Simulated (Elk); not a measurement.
# Optical conductivity and Kerr rotation of MnGa4

Aim: the polar Kerr rotation of MnGa4 from the optical conductivity tensor.

Program: Elk 11.2.3 (patched build). Level of theory: PBE; all-electron APW+lo, Dirac cores, scalar-relativistic bands with second-variational spin-orbit coupling. Results are calculated unless marked as measured.

### Step 1. Starting point

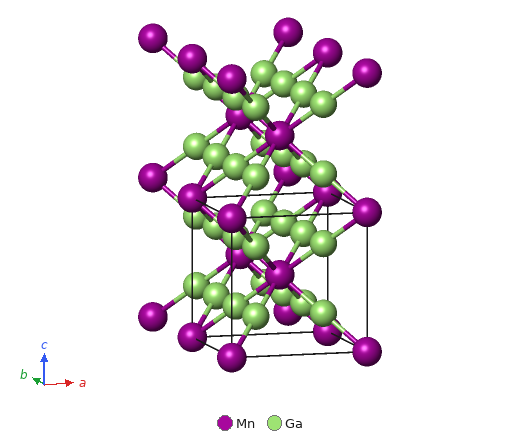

Start, viewed slightly off an axis; manganese purple, gallium green. 1×2×2 cells are drawn. This picture shows the conventional cell, with its axes. Some periodic images of atoms are drawn too.

The cell comes from a database of computed structures and need not be the stable phase.

### Step 2. Self-consistent run

In a ferromagnet the Kerr effect comes from exchange splitting and spin–orbit coupling together. The parallel order is imposed here; no other order was tried.

In this input [111] lies along z, the axis of the moments and of the light.

Moments are seeded by fields in the spheres (the last three columns under atoms), set against the wanted direction and reduced each loop.

File elk.in:

```
tasks
  0
  15
  33
  73

xctype
  20

rgkmax
  7.0

nempty
  14

swidth
  0.003

reducebf
  0.5

epsengy
  1e-05

maxscl
  100

lmaxi
  3

lmaxapw
  12

lmaxo
  8

spinpol
  .true.

spinorb
  .true.

cmagz
  .true.

sppath
  './'

avec
  -8.26226253065 2.21386657275 3.02419797895
  2.21386657275 -8.26226253065 3.02419797895
  6.04839595792 6.04839595792 3.02419797895

atoms
  2
  'Mn.in'
  1
  0.0000000000 0.0000000000 0.0000000000   0.000000 0.000000 -0.262500
  'Ga.in'
  4
  0.0000000000 0.0000000000 0.5000000000   0.000000 0.000000 0.000000
  0.0000000000 0.5000000000 0.0000000000   0.000000 0.000000 0.000000
  0.5000000000 0.0000000000 0.0000000000   0.000000 0.000000 0.000000
  0.5000000000 0.5000000000 0.5000000000   0.000000 0.000000 0.000000

ngridk
  6 6 6

plot3d
  0 0 0
  1 0 0
  0 1 0
  0 0 1
  25 25 25
```

Command:

```
$ OMP_NUM_THREADS=4 elk
```

Numbers of over 12 decimals in the logs are rounded to 6 here.

The log of the run:

```text
Warning(gndstate): core states of species 2 leak from the muffin-tin :   0.1707768060E-02
Warning(chksvso): spin-orbit splittings by the second variation are low [figures from our tests cut]: local-orbitals by j (lorbdm 7 and 8, zora) mend levels alone

--- INFO.OUT ---
┌─────────────────────────┐
│ Elk code version 11.2.3 │
└─────────────────────────┘

All units are atomic (Hartree, Bohr, etc.)

┌─────────────────────────────────────────────────┐
│ Ground-state run starting from atomic densities │
└─────────────────────────────────────────────────┘

Lattice vectors :
  -8.262262531       2.213866573       3.024197979
   2.213866573      -8.262262531       3.024197979
   6.048395958       6.048395958       3.024197979

Species : 1 (Mn)
 parameters loaded from : Mn.in
 name : manganese
 nuclear charge    :   -25.00000000
 electronic charge :    25.00000000
 atomic mass :    100145.9370
 muffin-tin radius :    2.243148484
 number of radial points in muffin-tin :    993
 inner part over the whole radius :   0.9996597276E-02
 number on inner part of muffin-tin    :    699
 approximate nuclear radius :   0.7074591925E-04
 number of mesh points to nuclear radius :    331
 atomic positions (lattice), magnetic fields (Cartesian) :
  1 :   0.00000000  0.00000000  0.00000000    0.00000000  0.00000000 -0.26250000

Species : 2 (Ga)
 parameters loaded from : Ga.in
 name : gallium
 nuclear charge    :   -31.00000000
 electronic charge :    31.00000000
 atomic mass :    127097.2539
 muffin-tin radius :    2.243148484
 number of radial points in muffin-tin :    993
 inner part over the whole radius :   0.9993306840E-02
 number on inner part of muffin-tin    :    701
 approximate nuclear radius :   0.7562051033E-04
 number of mesh points to nuclear radius :    340
 atomic positions (lattice), magnetic fields (Cartesian) :
  1 :   0.00000000  0.00000000  0.50000000    0.00000000  0.00000000  0.00000000
  2 :   0.00000000  0.50000000  0.00000000    0.00000000  0.00000000  0.00000000
  3 :   0.50000000  0.00000000  0.00000000    0.00000000  0.00000000  0.00000000
  4 :   0.50000000  0.50000000  0.50000000    0.00000000  0.00000000  0.00000000

Total number of atoms per unit cell :    5
Total muffin-tin volume :    236.3919488
 ratio of muffin-tin to unit cell volume :   0.4112066706

Spin treatment :
 spin-polarised
 spin-orbit coupling
 global magnetic field (Cartesian) :    0.000000000       0.000000000       0.000000000
 collinear magnetisation in z-direction

Number of Bravais lattice symmetries :   48
Number of crystal symmetries         :    6
Crystal has inversion symmetry
Real symmetric eigensolver will be used

k-point grid :      6     6     6
k-point offset :    0.000000000       0.000000000       0.000000000
k-point set is reduced with full crystal symmetry group
Total number of k-points :       40

Muffin-tin radius times maximum |G+k| :    7.000000000
 using average radius
Maximum |G+k| for APW functions       :    3.120613749
Maximum (1/2)|G+k|²                   :    4.869115084
Maximum |G| for potential and density :    12.00000000
Constant for pseudocharge density :    7
 order of it for each species :   14  14
 order of it for pair densities of each species (exact exchange by exxq0 0: 16) :   10  10
Radial integration step length :    1

G-vector grid sizes :     35    35    35
Number of G-vectors :    16757

Maximum angular momentum used for
 APW functions            :   12
 outer part of muffin-tin :    8
 inner part of muffin-tin :    3

Number of empty states         :     70
Total number of valence states :    208
Total number of core states    :     82

Third-order local-orbitals added for an l without core states : T
Total number of local-orbitals :     99

Exchange-correlation functional :     20     0     0
 Perdew-Burke-Ernzerhof, Phys. Rev. Lett. 77, 3865 (1996)
 gradient requirement :    1
 generalised gradient approximation (GGA)

Smearing type :    3
 Fermi-Dirac
Smearing width :   0.3000000000E-02
Effective electronic temperature (K) :    947.3250744

Mixing type :    3
 Broyden mixing, J. Phys. A: Math. Gen. 17, L317 (1984)

Kohn-Sham potential initialised from atomic data

┌──────────────────────────────┐
│ Self-consistent loop started │
└──────────────────────────────┘

┌─────────────────┐
│ Loop number : 1 │
└─────────────────┘

Energies :
 Fermi                       :     0.129838
 sum of occupied eigenvalues :     -5144.0958868994
 electron kinetic            :      9108.6445064481
 core electron kinetic       :      8447.3697562637
 Coulomb                     :     -17687.384434354
 Coulomb potential           :     -13761.998323330
 nuclear-nuclear             :     -1268.2960072405
 electron-nuclear            :     -19111.056953377
 Hartree                     :      2691.9685262630
 Madelung                    :     -10806.385272689
 xc potential                :     -490.68372443765
 xc effective B-field        :    -0.26692628647875E-01
 external B-field            :      0.000000
 exchange                    :     -348.93762906890
 correlation                 :     -7.206997
 electron entropic           :    -0.11474840987998E-02
 total energy                :     -8934.8857018598
 (external B-field energy excluded from total)

Density of states at Fermi energy :    35.82145627
 (states/Hartree/unit cell)

Estimated indirect band gap :   0.4320584542E-02
 from k-point 2 to k-point 30
Estimated direct band gap   :   0.1840632022E-01
 at k-point 21

Charges :
 core                        :    82.00000000
 valence                     :    67.00000000
 interstitial                :    6.683069485
 muffin-tins (core leakage)
  species : 1 (Mn)
   atom 1                    :    25.84901478     ( -0.2207848429E-06)
  species : 2 (Ga)
   atom 1                    :    29.11698150     (  0.1790612753E-02)
   atom 2                    :    29.11698150     (  0.1790612753E-02)
   atom 3                    :    29.11698150     (  0.1790612753E-02)
   atom 4                    :    29.11697124     (  0.1790612752E-02)
 total in muffin-tins        :    142.3169305
 total calculated charge     :    148.9928182
 total charge                :    149.0000000
 error                       :   0.7181768190E-02

Moments :
 interstitial                :  -0.3152284618E-01
 muffin-tins
  species : 1 (Mn)
   atom 1                    :    1.103884544
  species : 2 (Ga)
   atom 1                    :  -0.2288331121E-01
   atom 2                    :  -0.2288331121E-01
   atom 3                    :  -0.2288331121E-01
   atom 4                    :  -0.2282116764E-01
 total in muffin-tins        :    1.012413443
 total moment                :   0.9808905970

[... earlier loops left out ...]

┌──────────────────┐
│ Loop number : 23 │
└──────────────────┘

Energies :
 Fermi                       :     0.251676
 sum of occupied eigenvalues :     -5133.5200399656
 electron kinetic            :      9103.9169368346
 core electron kinetic       :      8447.1029124565
 Coulomb                     :     -17683.905616459
 Coulomb potential           :     -13775.727974675
 nuclear-nuclear             :     -1268.2960072405
 electron-nuclear            :     -19089.678633934
 Hartree                     :      2674.0690247148
 Madelung                    :     -10796.041629122
 xc potential                :     -461.70088435794
 xc effective B-field        :    -0.81177352948574E-02
 external B-field            :      0.000000
 exchange                    :     -347.95793592390
 correlation                 :     -7.201392
 electron entropic           :    -0.16242831529603E-02
 total energy                :     -8935.1496316814
 (external B-field energy excluded from total)

Density of states at Fermi energy :    51.79037150
 (states/Hartree/unit cell)

Estimated indirect band gap :   0.1206956218E-02
 from k-point 22 to k-point 22
Estimated direct band gap   :   0.1206956218E-02
 at k-point 22

Charges :
 core                        :    82.00000000
 valence                     :    67.00000000
 interstitial                :    7.623319724
 muffin-tins (core leakage)
  species : 1 (Mn)
   atom 1                    :    23.81510773     ( -0.2207854575E-06)
  species : 2 (Ga)
   atom 1                    :    29.39039829     (  0.1707744315E-02)
   atom 2                    :    29.39039829     (  0.1707744315E-02)
   atom 3                    :    29.39039829     (  0.1707744315E-02)
   atom 4                    :    29.39037767     (  0.1707768060E-02)
 total in muffin-tins        :    141.3766803
 total calculated charge     :    148.9931392
 total charge                :    149.0000000
 error                       :   0.6860810335E-02

Moments :
 interstitial                :  -0.1999033818E-01
 muffin-tins
  species : 1 (Mn)
   atom 1                    :   0.5576906382
  species : 2 (Ga)
   atom 1                    :  -0.1469938784E-01
   atom 2                    :  -0.1469938784E-01
   atom 3                    :  -0.1469938784E-01
   atom 4                    :  -0.1469002377E-01
 total in muffin-tins        :   0.4989024509
 total moment                :   0.4789121127

┌──────────────────────────────┐
│ Self-consistent loop stopped │
└──────────────────────────────┘

Warning : core states of species 2 leak from the muffin-tin :   0.1707768060E-02

Wrote STATE.OUT
```

Wall time 17 min (4 threads of Arm Neoverse V1, shared host); peak memory 0.73 GiB.

Spin moment in the muffin-tin sphere by atom:

```
atom  spin moment in the muffin-tin sphere (μB)
 Mn1                                      0.558
 Ga2                                     -0.015
 Ga3                                     -0.015
 Ga4                                     -0.015
 Ga5                                     -0.015
```

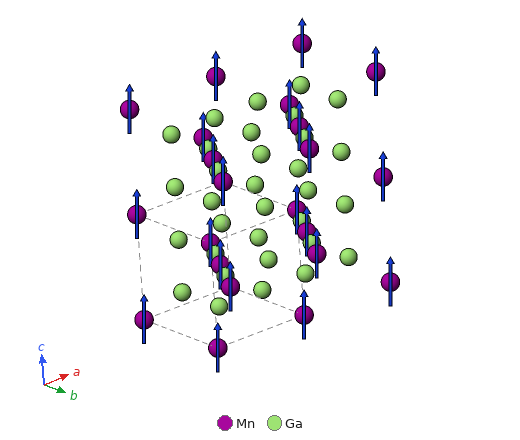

Spin moment in the muffin-tin sphere as arrows, the longest 0.558 μB. Up and down stand for the sign. Arrows give size and sign along the axis of quantisation, drawn up and down the page. 2×1×2 conventional cells are drawn. Some periodic images of atoms are drawn too.

Numbers from this step:

```yaml
density_of_states_at_the_fermi_level: 1.903 states/eV/cell
moment_between_the_spheres: -0.01999 μB
magnetization: 0.4789 μB
final_state: ferromagnetic
```

After 23 cycles the largest moment stands at 0.558 μB.

Orbital moment <L> in the sphere by atom:

```
atom   x (μB)   y (μB)   z (μB)    size
 Mn1   0.0000   0.0000  -0.0047  0.0047
 Ga2  -0.0001  -0.0001   0.0001  0.0002
 Ga3   0.0000   0.0001   0.0001  0.0001
 Ga4   0.0001   0.0000   0.0001  0.0001
 Ga5   0.0000   0.0000  -0.0003  0.0003
```

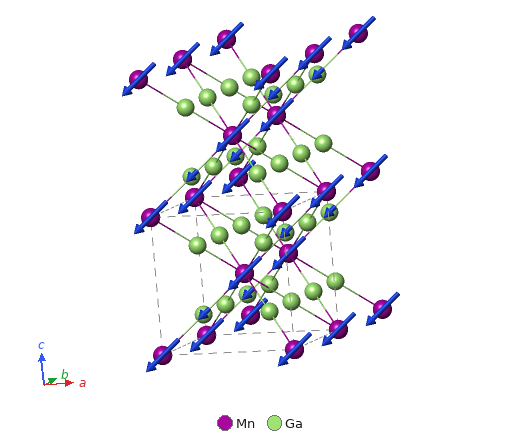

Orbital moment <L> in the sphere as arrows, the longest 0.0047 μB. Each arrow also spans its atom, so small moments look longer than they are. 1×2×2 conventional cells are drawn. Some periodic images of atoms are drawn too.

### Step 3. States and momentum matrix elements on a finer mesh

Optical spectra need more k points than the density, so the states are solved once on a finer mesh in the saved potential.

Changes to elk.in since step 2:

```diff
@@ -1,6 +1,4 @@
 tasks
-  0
-  15
-  33
-  73
+  1
+  120
 
@@ -25,3 +23,3 @@
 maxscl
-  100
+  1
 
@@ -57,3 +55,3 @@
   1
-  0.0000000000 0.0000000000 0.0000000000   0.000000 0.000000 -0.262500
+  0.0000000000 0.0000000000 0.0000000000   0.000000 0.000000 -0.000262
   'Ga.in'
@@ -66,9 +64,2 @@
 ngridk
-  6 6 6
-
-plot3d
-  0 0 0
-  1 0 0
-  0 1 0
-  0 0 1
-  25 25 25
+  10 10 10
```

Command:

```
$ OMP_NUM_THREADS=4 elk
```

The log of the run:

```text
Warning(gndstate): core states of species 2 leak from the muffin-tin :   0.1707768062E-02
Warning(chksvso): spin-orbit splittings by the second variation are low [figures from our tests cut]: local-orbitals by j (lorbdm 7 and 8, zora) mend levels alone

--- INFO.OUT ---
┌─────────────────────────┐
│ Elk code version 11.2.3 │
└─────────────────────────┘

All units are atomic (Hartree, Bohr, etc.)

┌──────────────────────────────────────────┐
│ Ground-state run resuming from STATE.OUT │
└──────────────────────────────────────────┘

Lattice vectors :
  -8.262262531       2.213866573       3.024197979
   2.213866573      -8.262262531       3.024197979
   6.048395958       6.048395958       3.024197979

Species : 1 (Mn)
 muffin-tin radius :    2.243148484
 atomic positions (lattice), magnetic fields (Cartesian) :
  1 :   0.00000000  0.00000000  0.00000000    0.00000000  0.00000000  0.00000000

Species : 2 (Ga)
 muffin-tin radius :    2.243148484
 atomic positions (lattice), magnetic fields (Cartesian) :
  1 :   0.00000000  0.00000000  0.50000000    0.00000000  0.00000000  0.00000000
  2 :   0.00000000  0.50000000  0.00000000    0.00000000  0.00000000  0.00000000
  3 :   0.50000000  0.00000000  0.00000000    0.00000000  0.00000000  0.00000000
  4 :   0.50000000  0.50000000  0.50000000    0.00000000  0.00000000  0.00000000

Total number of atoms per unit cell :    5
Total muffin-tin volume :    236.3919488
 ratio of muffin-tin to unit cell volume :   0.4112066706

Spin treatment :
 spin-polarised
 spin-orbit coupling
 global magnetic field (Cartesian) :    0.000000000       0.000000000       0.000000000
 collinear magnetisation in z-direction

Number of Bravais lattice symmetries :   48
Number of crystal symmetries         :    6
[...]
Hartree                     :      2673.9777645417
 Madelung                    :     -10795.980513070
 xc potential                :     -461.60538257613
 xc effective B-field        :    -0.85130052715092E-02
 external B-field            :      0.000000
 exchange                    :     -347.95303803664
 correlation                 :     -7.201361
 electron entropic           :    -0.18454214018614E-02
 total energy                :     -8935.1484122530
 (external B-field energy excluded from total)

Density of states at Fermi energy :    61.18043874
 (states/Hartree/unit cell)

Estimated indirect band gap :   0.2004703295E-02
 from k-point 162 to k-point 24
Estimated direct band gap   :   0.3795224937E-02
 at k-point 64

Charges :
 core                        :    82.00000000
 valence                     :    67.00000000
 interstitial                :    7.627734940
 muffin-tins (core leakage)
  species : 1 (Mn)
   atom 1                    :    23.80647145     ( -0.2207846617E-06)
  species : 2 (Ga)
   atom 1                    :    29.39145254     (  0.1707744316E-02)
   atom 2                    :    29.39145254     (  0.1707744316E-02)
   atom 3                    :    29.39145254     (  0.1707744316E-02)
   atom 4                    :    29.39143600     (  0.1707768062E-02)
 total in muffin-tins        :    141.3722651
 total calculated charge     :    148.9931427
 total charge                :    149.0000000
 error                       :   0.6857279909E-02

Moments :
 interstitial                :  -0.1008148244E-02
 muffin-tins
  species : 1 (Mn)
   atom 1                    :   0.5726621396
  species : 2 (Ga)
   atom 1                    :  -0.1134677329E-01
   atom 2                    :  -0.1134677329E-01
   atom 3                    :  -0.1134677329E-01
   atom 4                    :  -0.1133974322E-01
 total in muffin-tins        :   0.5272820765
 total moment                :   0.5262739282

┌──────────────────────────────┐
│ Self-consistent loop stopped │
└──────────────────────────────┘

Warning : core states of species 2 leak from the muffin-tin :   0.1707768062E-02
```

It took 6.1 min on 4 threads; peak memory 1.3 GiB.

This step gave:

* magnetization: 0.5263 μB
* largest moment: 0.5727 μB

### Step 4. Optics with a broadening of 0.49 eV

The broadening stands for the lifetime of the excited states; it lowers and widens the peaks.

Changes to elk.in since step 3:

```diff
@@ -1,4 +1,4 @@
 tasks
-  1
-  120
+  121
+  122
 
@@ -14,3 +14,3 @@
 swidth
-  0.003
+  0.018
 
@@ -23,3 +23,3 @@
 maxscl
-  1
+  100
 
@@ -42,2 +42,5 @@
   .true.
+
+intraband
+  .false.
 
@@ -65 +68,10 @@
   10 10 10
+
+wplot
+  240 100 0
+  0.00000 0.30000
+
+optcomp
+  1 1
+  1 2
+  3 3
```

Command:

```
$ OMP_NUM_THREADS=4 elk
```

The log of the run:

```text
┌─────────────────────────────────┐
│ Elk code version 11.2.3 started │
└─────────────────────────────────┘

Info(readinput): the functional depends on the density's gradient
 muffin-tin radial points multiplied by    2.00000
 (not where nrmtscf is given)

┌────────────────────┐
│ Current task : 121 │
└────────────────────┘

Info(checkmt): changed muffin-tin radius of species 1 (Mn) from   2.4000 to   2.2431
Info(checkmt): changed muffin-tin radius of species 2 (Ga) from   2.4000 to   2.2431

Info(dielectric):
 dielectric tensor written to EPSILON_ij.OUT
 optical conductivity written to SIGMA_ij.OUT
 for components
  i = 1, j = 1
  i = 1, j = 2
  i = 3, j = 3

┌────────────────────┐
│ Current task : 122 │
└────────────────────┘

Warning(chksvso): spin-orbit splittings by the second variation are low [figures from our tests cut]: local-orbitals by j (lorbdm 7 and 8, zora) mend levels alone

Info(dielectric):
 dielectric tensor written to EPSILON_ij.OUT
 optical conductivity written to SIGMA_ij.OUT
 for components
  i = 1, j = 1
  i = 1, j = 2

Info(moke):
 complex Kerr angle in degrees written to KERR.OUT

┌──────────────────┐
│ Elk code stopped │
└──────────────────┘
```

It took 1.8 min on 4 threads; peak memory 0.1 GiB.

[end of part 1 of 2]

[Logs and program files are shortened in this print: banners, set-up blocks, solver, clock and traceback lines can be left out without a mark of their own.]

[Logs are printed without paths, hosts, clocks, repeated set-up lines and the standing remarks that a program may print on its own settings, such as how far it seeks lower states.]

[Hosts, paths, dates, database ids (printed as entryN), source tags and the programs' standing remarks are cut or masked in the printed files.]

[Where a cell is said to come from a database of computed structures, the database is the Materials Project.]
